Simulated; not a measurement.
# Ge7Sb16Te32P (charge +1): single-point calculation (part 1 of 3)

The run: single-point calculation of Ge7Sb16Te32P (defect cell, 56 atoms in the cell, total charge +1). Method and program: DFT PBE, scalar-relativistic, plane waves, PAW, spin-polarised.

The structure derives from a Materials Project entry.

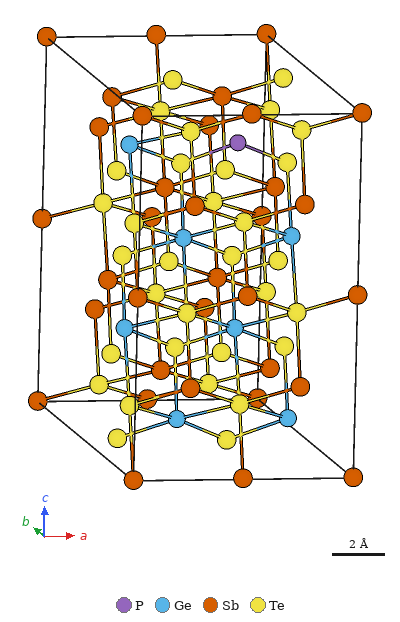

**Figure 1.** The structure (ball-and-stick view of the cell of the calculation, seen slightly off an axis). An atom can appear more than once, as a periodic image.

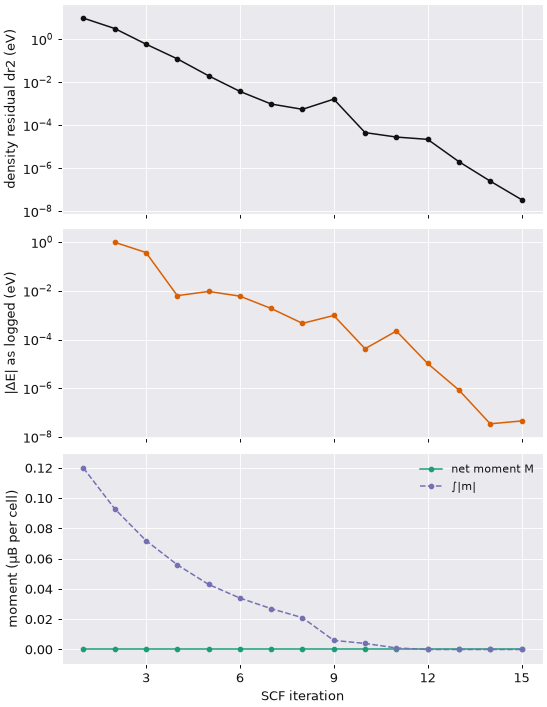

**Figure 2.** Convergence of the self-consistent field: density residual dr2, size of the energy change and magnetic moment against the SCF iteration. The residual comes down, with one marked jump up, by a factor of about 3, at step 9. The net moment stays at 0.0 μB per cell, and ∫|m| falls to zero.

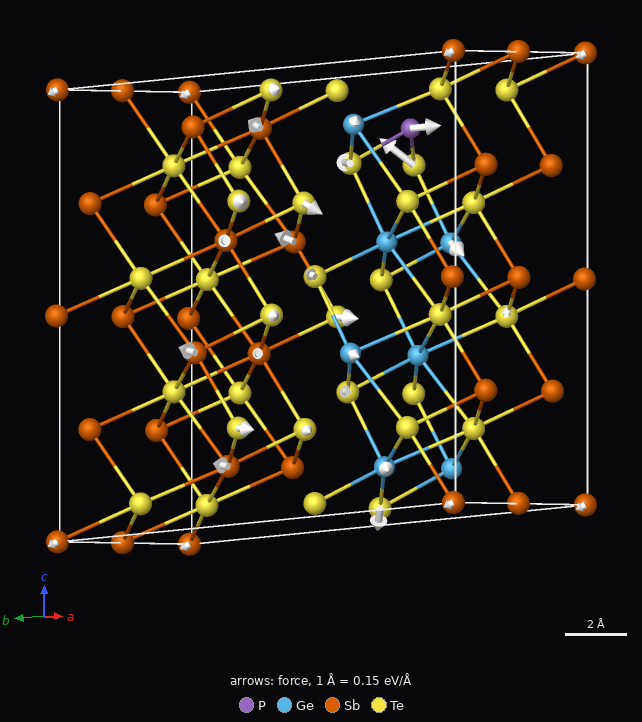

**Figure 3.** Forces on the atoms as white arrows (ball-and-stick view of the cell of the calculation, seen at an oblique angle); the smallest are left out. The largest act on Te29 (0.22 eV/Å); Te25, Te28 (0.16 eV/Å); P1 (0.16 eV/Å); Sb14 (0.13 eV/Å), among others. Atoms are counted from 1 in the order of the input and aren't labelled in the picture. The geometry is not a stationary point of this energy.

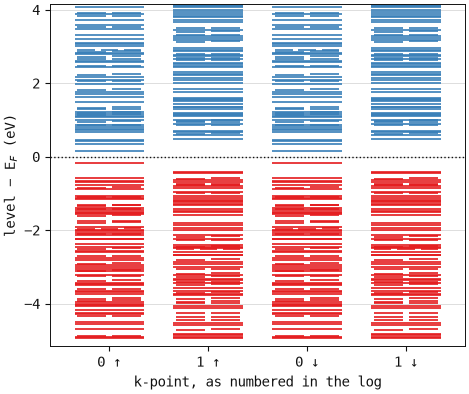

**Figure 4.** Kohn–Sham levels near the Fermi level (dotted) at the few k-points that the log prints; levels within 0.02 eV of each other stand side by side. Among these points the highest filled and lowest empty levels are 0.33 eV apart, which is the gap on the mesh.

The input and output of the run follow.

Input:
```yaml
crystal:
  lattice:
    - [8.61892, 0.0, -1.0e-06]
    - [-2.15473, -1.244034, -13.897081]
    - [0.0, 14.928408, -1.0e-06]
  atoms:
    - { symbol: P, position: [0.5725753134, 0.3041938122, 0.8572585531], spin: 0.2 }
    - { symbol: Ge, position: [0.325196077, 0.2820145631, 0.6026550223] }
    - { symbol: Ge, position: [0.0713375, 0.2890040924, 0.355790474] }
    - { symbol: Ge, position: [0.8219265335, 0.2838587515, 0.1038907617] }
    - { symbol: Ge, position: [0.0690844317, 0.2803740087, 0.8614057853] }
    - { symbol: Ge, position: [0.818801883, 0.2849450389, 0.6034185189] }
    - { symbol: Ge, position: [0.5708154946, 0.2851826714, 0.35326491] }
    - { symbol: Ge, position: [0.3171105857, 0.2851363872, 0.1054351038] }
    - { symbol: Sb, position: [0.6805483794, 0.719861804, 0.8942348936] }
    - { symbol: Sb, position: [0.4313008874, 0.7237267396, 0.6446983959] }
    - { symbol: Sb, position: [0.1805079241, 0.7174425203, 0.3945787687] }
    - { symbol: Sb, position: [0.9297372822, 0.721743429, 0.1451742885] }
    - { symbol: Sb, position: [0.1813575952, 0.7234886866, 0.8947715516] }
    - { symbol: Sb, position: [0.9307291758, 0.7177730256, 0.6440336221] }
    - { symbol: Sb, position: [0.6798144793, 0.7226280039, 0.3957589765] }
    - { symbol: Sb, position: [0.430872595, 0.7178533338, 0.1446792867] }
    - { symbol: Sb, position: [0.2525293924, 0.0069852908, 0.7503507395] }
    - { symbol: Sb, position: [0.0034381562, 0.0089164808, 0.5004968507] }
    - { symbol: Sb, position: [0.7517613566, 0.0056056088, 0.2509253354] }
    - { symbol: Sb, position: [0.5021095148, 0.0084002564, 0.0015487291] }
    - { symbol: Sb, position: [0.7538218178, 0.0095998105, 0.7505143678] }
    - { symbol: Sb, position: [0.5026521954, 0.0075423291, 0.5015605057] }
    - { symbol: Sb, position: [0.2529223524, 0.00796485, 0.250404169] }
    - { symbol: Sb, position: [0.002865218, 0.0061547567, 0.0005969949] }
    - { symbol: Te, position: [0.3507966789, 0.3829609445, 0.7856546524], spin: 0.2 }
    - { symbol: Te, position: [0.0965030373, 0.3868715855, 0.5339089276] }
    - { symbol: Te, position: [0.8432791014, 0.3868096687, 0.2788124977] }
    - { symbol: Te, position: [0.5923109005, 0.3879592922, 0.0236859976], spin: 0.2 }
    - { symbol: Te, position: [0.8345193872, 0.3831553243, 0.784261548], spin: 0.2 }
    - { symbol: Te, position: [0.5949598636, 0.3859645685, 0.5293201134] }
    - { symbol: Te, position: [0.3459066455, 0.3874404235, 0.2797918442] }
    - { symbol: Te, position: [0.0940570881, 0.3866192837, 0.0320442482] }
    - { symbol: Te, position: [0.9032499307, 0.6002834877, 0.968242482] }
    - { symbol: Te, position: [0.6490838228, 0.5997362509, 0.7183449853] }
    - { symbol: Te, position: [0.4030452648, 0.5989013709, 0.4689998974] }
    - { symbol: Te, position: [0.1501490812, 0.598768043, 0.2175021556] }
    - { symbol: Te, position: [0.4007056896, 0.5996555648, 0.967015523] }
    - { symbol: Te, position: [0.155125643, 0.5991516263, 0.7196677426] }
    - { symbol: Te, position: [0.8999629176, 0.5985577078, 0.4675796792] }
    - { symbol: Te, position: [0.6522826586, 0.5979471159, 0.2174483557] }
    - { symbol: Te, position: [0.4676086926, 0.8675424547, 0.822934143] }
    - { symbol: Te, position: [0.2159929001, 0.866475219, 0.5725593466] }
    - { symbol: Te, position: [0.9682778847, 0.8677046602, 0.3227946969] }
    - { symbol: Te, position: [0.7160545592, 0.8669071018, 0.0728485885] }
    - { symbol: Te, position: [0.9670842226, 0.8670352795, 0.8220972197] }
    - { symbol: Te, position: [0.7183559766, 0.8666387067, 0.5723105693] }
    - { symbol: Te, position: [0.4662663772, 0.8664162522, 0.3227878173] }
    - { symbol: Te, position: [0.2189070169, 0.868591687, 0.073755393] }
    - { symbol: Te, position: [0.7852535045, 0.1321406309, 0.9280843723] }
    - { symbol: Te, position: [0.5326366677, 0.1315846244, 0.677609778] }
    - { symbol: Te, position: [0.2833637692, 0.1331980651, 0.4290333956] }
    - { symbol: Te, position: [0.0322943429, 0.1321962873, 0.1776850733] }
    - { symbol: Te, position: [0.2803699508, 0.1317679018, 0.92795381] }
    - { symbol: Te, position: [0.0333482938, 0.1317427354, 0.6780572592] }
    - { symbol: Te, position: [0.7831886396, 0.1316821051, 0.4275194309] }
    - { symbol: Te, position: [0.5328592326, 0.1316710889, 0.1779940089] }
magnetization:
  spin_polarized: true
total_charge: 1
basis:
  ecutwfc: 420
  fft_grid_basis: typed
kpoints:
  mp_grid: { grid: [2, 1, 1] }
hamiltonian:
  xc: pbe
  pseudopotentials: { kind: paw }
scf:
  occupations: { method: gaussian, width: 0.05 }
output:
  forces: true
  stress: false
  eigenvalues: true
  bader: true
  write_density: true
  volumetric_format: npy
  populations: true
```

Launch command:
```bash
dft run input.yaml --threads 8 --pin off --max-ram 16384MiB --backend cpu --events-out ev --progress --plain --runs-dir out
```

Output:
```
Engine: dft, x86_64-unknown-linux-gnu
Pseudopotentials: kind: paw
Pseudopotential: P, paw, valence charge 5, recommended cutoff 420 eV (normal), P.paw
Pseudopotential: Ge, paw, valence charge 14, recommended cutoff 420 eV (normal), Ge.paw
Pseudopotential: Sb, paw, valence charge 15, recommended cutoff 420 eV (normal), Sb.paw
Pseudopotential: Te, paw, valence charge 16, recommended cutoff 420 eV (normal), Te.paw
Functional definition: PBE
  parameter kappa = 0.804
  parameter beta = 0.06672455060314922
  exchange = pbe_x(kappa = kappa, mu = beta*pi^2/3)
  correlation = pbe_c(beta = beta)
Crystal: 56 atoms, lattice volume = 1788.092 Å³
Basis set: ecut = 420 eV, 34933 PW (Γ), exchange–correlation on 120×192×200 points (8 copies of the dense FFT grid, shifted against one another)
Bands: 513, of which v1, the nominal top of the filled ones, is band 427 counted from 1 (426 counted from 0)
Symmetry: 1 space group operations
Space group: P1 (ITA 1), of the structure as read, at distance tolerance 1.2e-4 Å
Magnetic group: BNS 1.1 (UNI 1), of the structure as read, at distance tolerance 1.2e-4 Å
k-points: 2
Non-local potential: P, projectors of the file, l = 0: 2, l = 1: 2, l = 2: 2
Non-local potential: Ge, projectors of the file, l = 0: 2, l = 1: 2, l = 2: 3, l = 3: 1
Non-local potential: Sb, projectors of the file, l = 0: 2, l = 1: 2, l = 2: 2, l = 3: 2
Non-local potential: Te, projectors of the file, l = 0: 2, l = 1: 2, l = 2: 2, l = 3: 2
PAW form: soft (Blöchl's): semilocal exchange-correlation on the pseudo side does not see the compensation charge
PAW one-centre angular grid: P, 110 points (default); XC on 64 Gauss nodes
PAW one-centre angular grid: Ge, 590 points (default); XC on 64 Gauss nodes
PAW one-centre angular grid: Sb, 590 points (default); XC on 64 Gauss nodes
PAW one-centre angular grid: Te, 590 points (default); XC on 64 Gauss nodes
Initial density: superposition of atomic densities (chi_scale 0.1, normalization cell)
Starting moments: Σ|m| = 0.8 μB on 4 of 56 sites
Initial wavefunctions: pseudopotential atomic-orbital guess
Functional: x = pbe(κ = 0.804, μ = 0.2195149727645171), c = pbe(β = 0.06672455060314922)
iter 1 solved again at ethr=1.14e-3 eV; its pass at ethr=3.10e-3 eV (dr2=9.70e0 eV) is discarded
SCF iter   1: F=—  HF=-357946.257062 eV  |F-HF|=—  |Δ(HF+E_count)|=         —  Δρ=8.31e-3 (↑8.21e-3 ↓8.31e-3)  dr2=9.65e0  dr2_m=8.37e-2  M=0.000 μB ∫|m|=0.120 μB  β_m=0.30  ethr=1.14e-3  ⟨swp⟩=3.0  Hψ=10201  notcnv=0
preconditioner: auto → Resta (q_TF=auto, 2.412 Å⁻¹)  ε∞=4.5  [insulator: Δε(μ)=0.392 eV  Ē_g=8.146 eV  σ=0.050 eV  W_gap=1.00  n_scr=430 (ndim 8)  ℏωp=15.3 eV  f_vac=0.010  D(μ)=0.00/eV (n_scr^D=0)  ε∞_Penn≈4.5]
spin=Collinear: Resta preconditioning applied to the charge; magnetization (m = ρ↑ − ρ↓) channel mixes plain (no charge-response kernel on spin).
SCF iter   2: F=—  HF=-357945.271934 eV  |F-HF|=—  |Δ(HF+E_count)|=   9.85e-1  Δρ=5.92e-3 (↑5.88e-3 ↓5.92e-3)  dr2=3.17e0  dr2_m=4.18e-2  M=0.000 μB ∫|m|=0.093 μB  β_m=0.30  ethr=1.13e-3  ⟨swp⟩=3.0  Hψ=2418  notcnv=0
SCF iter   3: F=—  HF=-357944.897911 eV  |F-HF|=—  |Δ(HF+E_count)|=   3.74e-1  Δρ=3.16e-3 (↑3.12e-3 ↓3.16e-3)  dr2=5.93e-1  dr2_m=2.09e-2  M=0.000 μB ∫|m|=0.072 μB  β_m=0.30  ethr=3.71e-4  ⟨swp⟩=3.0  Hψ=2796  notcnv=0  defer=160
SCF iter   4: F=—  HF=-357944.904236 eV  |F-HF|=—  |Δ(HF+E_count)|=   6.33e-3  Δρ=1.49e-3 (↑1.46e-3 ↓1.49e-3)  dr2=1.23e-1  dr2_m=1.04e-2  M=0.000 μB ∫|m|=0.056 μB  β_m=0.30  ethr=6.95e-5  ⟨swp⟩=2.0  Hψ=2366  notcnv=0  defer=304
SCF iter   5: F=—  HF=-357944.913643 eV  |F-HF|=—  |Δ(HF+E_count)|=   9.41e-3  Δρ=7.45e-4 (↑7.29e-4 ↓7.45e-4)  dr2=2.00e-2  dr2_m=5.24e-3  M=0.000 μB ∫|m|=0.043 μB  β_m=0.30  ethr=1.44e-5  ⟨swp⟩=2.0  Hψ=2116  notcnv=0  defer=304
SCF iter   6: F=—  HF=-357944.919695 eV  |F-HF|=—  |Δ(HF+E_count)|=   6.05e-3  Δρ=4.59e-4 (↑4.51e-4 ↓4.59e-4)  dr2=3.77e-3  dr2_m=2.63e-3  M=0.000 μB ∫|m|=0.034 μB  β_m=0.30  ethr=2.34e-6  ⟨swp⟩=2.0  Hψ=2217  notcnv=0  defer=304
SCF iter   7: F=—  HF=-357944.921571 eV  |F-HF|=—  |Δ(HF+E_count)|=   1.88e-3  Δρ=3.04e-4 (↑2.98e-4 ↓3.04e-4)  dr2=9.73e-4  dr2_m=1.33e-3  M=0.000 μB ∫|m|=0.027 μB  β_m=0.30  ethr=4.41e-7  ⟨swp⟩=2.0  Hψ=3034  notcnv=0  defer=304
Mixer restart at iter 7: flushing history
spin-set hold released at iteration 7 (site moments contracting): the magnetisation degrees of freedom join the quasi-Newton model from the next iteration; the mixer history was flushed
SCF iter   8: F=—  HF=-357944.922032 eV  |F-HF|=—  |Δ(HF+E_count)|=   4.61e-4  Δρ=2.19e-4 (↑2.14e-4 ↓2.19e-4)  dr2=5.52e-4  dr2_m=6.72e-4  M=0.000 μB ∫|m|=0.021 μB  β_m=0.65  ethr=1.14e-7  ⟨swp⟩=2.0  Hψ=2057  notcnv=0  defer=304
SCF iter   9: F=—  HF=-357944.923003 eV  |F-HF|=—  |Δ(HF+E_count)|=   9.71e-4  Δρ=4.71e-5 (↑4.71e-5 ↓4.71e-5)  dr2=1.64e-3  dr2_m=8.42e-6  M=0.000 μB ∫|m|=0.006 μB  β_m=0.54  ethr=6.46e-8  ⟨swp⟩=2.0  Hψ=2338  notcnv=0  defer=304
SCF iter  10: F=—  HF=-357944.922961 eV  |F-HF|=—  |Δ(HF+E_count)|=   4.19e-5  Δρ=2.13e-5 (↑2.13e-5 ↓2.07e-5)  dr2=4.56e-5  dr2_m=2.28e-6  M=0.000 μB ∫|m|=0.004 μB  β_m=0.77  ethr=6.46e-8  ⟨swp⟩=2.0  Hψ=2100  notcnv=0  defer=304
SCF iter  11: F=—  HF=-357944.922738 eV  |F-HF|=—  |Δ(HF+E_count)|=   2.23e-4  Δρ=9.58e-6 (↑9.58e-6 ↓9.06e-6)  dr2=2.83e-5  dr2_m=2.37e-7  M=-0.000 μB ∫|m|=0.001 μB  β_m=0.80  ethr=5.34e-9  ⟨swp⟩=2.5  Hψ=2691  notcnv=0  defer=322
SCF iter  12: F=—  HF=-357944.922748 eV  |F-HF|=—  |Δ(HF+E_count)|=   1.04e-5  Δρ=5.13e-6 (↑5.04e-6 ↓5.13e-6)  dr2=2.21e-5  dr2_m=1.66e-8  M=-0.000 μB ∫|m|=0.000 μB  β_m=0.65  ethr=3.31e-9  ⟨swp⟩=2.0  Hψ=2336  notcnv=0  defer=322
SCF iter  13: F=—  HF=-357944.922747 eV  |F-HF|=—  |Δ(HF+E_count)|=   8.39e-7  Δρ=2.10e-6 (↑2.10e-6 ↓1.89e-6)  dr2=2.02e-6  dr2_m=1.25e-8  M=-0.000 μB ∫|m|=0.000 μB  β_m=0.67  ethr=2.59e-9  ⟨swp⟩=2.0  Hψ=2059  notcnv=0  defer=322
SCF iter  14: F=—  HF=-357944.922747 eV  |F-HF|=—  |Δ(HF+E_count)|=   3.46e-8  Δρ=1.03e-6 (↑9.39e-7 ↓1.03e-6)  dr2=2.52e-7  dr2_m=5.03e-9  M=-0.000 μB ∫|m|=0.000 μB  β_m=0.79  ethr=2.37e-10  ⟨swp⟩=2.8  Hψ=2119  notcnv=0  defer=322
SCF iter  15: F=-357944.922747 eV  HF=-357944.922747 eV  |F-HF|=1.59e-8  |Δ(HF+E_count)|=   4.53e-8  Δρ=3.29e-7 (↑3.29e-7 ↓3.01e-7)  dr2=3.47e-8  dr2_m=4.23e-10  M=-0.000 μB ∫|m|=0.000 μB  ethr=1.17e-11  ⟨swp⟩=11.5  Hψ=9822  notcnv=0
SCF 1 converged in 15 iterations: F = -357944.922747 eV  dr2 = 3.47e-8
  greatest PAW one-centre occupation: 0.998 electrons in one spin orbital (limit 2), on the Ge atom at site 4 (counted from 0), in its partial waves of l = 2
WARN: the starting moments were not kept: the SCF closed with an absolute magnetisation of 8.3e-5 μB, where they sum to 0.8 μB in size (4 sites). That is at most 0.1 of that sum. Measured as dr2_m measures the in/out step, that magnetisation stands 1.0e-10 eV from none, at or under the dr2_threshold of 1.0e-7 eV: it is no larger than a step whose dr2_m would equal this threshold. The system may hold no moment; this SCF shows only that its start led to no more than that. To try another start: raise the starting moments (crystal.atoms[].spin, magnetization.per_species, magnetization.initial_magnetization, or on a non-collinear deck that types none of these the spinor_matrix: blocks that start its atoms; where the total moment is fixed, keep their sum and leave initial_magnetization as it is; typed ones take the place of any that the run laid by itself, positive ones on a crystal's lanthanoids without a Hubbard term where scf.initial_density.shell_occupations: [] is typed) or, if the notice of its spin-set hold's release reads "site moments contracting" or "site moments show no strong build", lengthen the hold (scf.mixing.spin_hold: { on: { confirm: 4 } }). Each may lead to a state that holds a moment. A second SCF, from the converged charge density, with the starting moments and any scf.initial_density.shell_occupations laid on it anew, would have followed, and was not run: the deck does not ask for one (magnetization.retry_lost_moments is false, the default). To let it run, set magnetization.retry_lost_moments: true and run the deck again, where that key's refused combinations let it; where memory then withholds it, that run's warning says so.
SCF converged after 15 iterations
Magnetization: -0.0000 μB (427.0000 up, 427.0000 down)
Absolute magnetization: 0.0001 μB (∫|ρ↑−ρ↓|, with the PAW one-centre terms)
Spin contamination: 0.0000 ħ² per cell (⟨S²⟩ above its minimum at these occupations)
Per-site moments (μB) at R_I (Å): [(-1.1851243579223966e-5, 1.082871741311318), (1.2527313073772865e-6, 1.1667148693613927), (3.300631141087023e-7, 1.173472401795713), (1.5438399013814538e-6, 1.166136722034685), (2.503160334481731e-6, 1.1677007515264992), (1.3532621829469503e-6, 1.1731308426546303), (1.2188113243248447e-7, 1.1711795297494425), (1.5028910440246651e-6, 1.171561104230849), (-9.673992064723151e-9, 1.2319305799642946), (1.5817502276572075e-7, 1.2430401150977923), (4.974548998599077e-8, 1.2330216827147498), (-1.1514598284193769e-7, 1.237082378081506), (3.697390082240263e-8, 1.239960580551118), (2.978637392938164e-7, 1.2322926210463725), (1.4965545487553333e-7, 1.237620177713482), (-7.439968047372744e-8, 1.2335765451657723), (1.2170550581191612e-7, 1.2472520952693662), (7.656765662661357e-8, 1.2426743734601222), (6.954310689702149e-7, 1.2523563077432895), (6.672203264940913e-7, 1.243574398520491), (1.0951767802178442e-7, 1.238086745897439), (3.127126767801321e-7, 1.2437714557048005), (7.318984139621428e-7, 1.2434366511730741), (2.9479987125878823e-7, 1.243389833986074), (-4.974625459786729e-7, 1.082871741311318), (-2.1452911163891527e-7, 1.1731308426546303), (-3.3607429865439975e-7, 1.1711795297494425), (-6.044893130795654e-7, 1.0930087270130664), (-5.624184924185268e-7, 1.089280551560399), (-5.810506525424759e-7, 1.1667148693613927), (-2.47798529933322e-7, 1.173472401795713), (-9.667711485011565e-7, 1.166136722034685), (-2.283817261334748e-8, 1.2400853227048685), (-1.1884411491287887e-7, 1.2319305799642946), (2.3193590607380814e-7, 1.237620177713482), (1.5580812141943357e-7, 1.2335765451657723), (-6.31575747765623e-8, 1.2343006593668553), (1.2045032396974764e-7, 1.239960580551118), (5.7523196174048106e-8, 1.2322926210463725), (1.8725833752156607e-7, 1.237082378081506), (6.269069434432373e-9, 1.302873512932062), (-1.0045202420156928e-7, 1.3018443363339414), (7.342528488497242e-8, 1.2979724533931734), (2.3541638557407427e-7, 1.2975624373108214), (-7.321912075672556e-8, 1.300928853775982), (-9.652808568772564e-9, 1.3062861878460355), (6.535020199176065e-8, 1.3020120069175665), (1.6980231576125226e-7, 1.2927367189434948), (-4.922517856319407e-8, 1.2472300796661153), (-2.302668110881373e-7, 1.2437714557048005), (-4.3933623732369763e-7, 1.2426743734601222), (-7.463259459232041e-7, 1.2528225159864412), (-2.988818761358886e-7, 1.243389833986074), (-1.8736366117604693e-7, 1.238086745897439), (-2.497051105872263e-7, 1.2465120356364814), (-5.136955632803596e-7, 1.2434366511730741)]
Free energy (F): -357944.922747 eV
Harris-Foulkes:  -357944.922747 eV  (|F-HF|=1.59e-8)
Internal energy: -357944.922747 eV  (E = F + TS)
E sigma→0 (E₀):  -357944.922747 eV
Entropy (-TS):   -0.000001 eV (-0.000 meV/atom)
Fermi energy:    8.786799 eV
```

The run behind this (56 atoms in its input) needed 78 s of wall time on 8 threads of AMD EPYC 9R45 (Zen 5), with a peak memory of 12 GiB. The host was shared, so the time is rough. The program was a development build.
